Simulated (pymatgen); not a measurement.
# What a change of the lattice constants does to the lines of CsNiCl₃

CsNiCl₃ in the hexagonal space group P6₃/mmc; a = 7.119 Å and c = 5.909 Å. Kinematic patterns for Cu Kα₁ radiation (1.5406 Å), computed for this cell and for copies with all axes scaled by −2.0 % and −1.0 %.

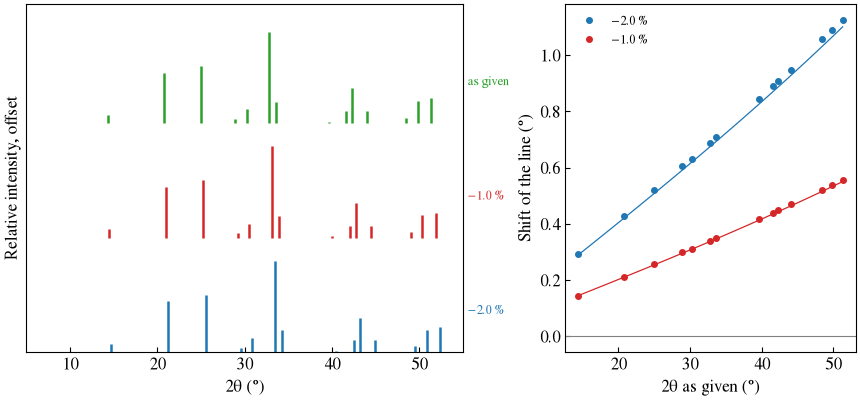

When every axis shrinks by 2.0 %, (100) at 14.36° moves by 0.29° and (220) at 51.30° by 1.12°. Differentiating Bragg's law gives Δ(2θ) = −2 tan θ · Δd/d (the curves on the right), so the same strain shifts lines at high angles most. That's why lattice constants are best taken from them.

Measured cost of the runs behind these results (pymatgen, X-ray powder pattern, CsNiCl3): 3 runs, 1.5 to 1.6 s each, on 1 thread of Arm Neoverse V1, shared host.
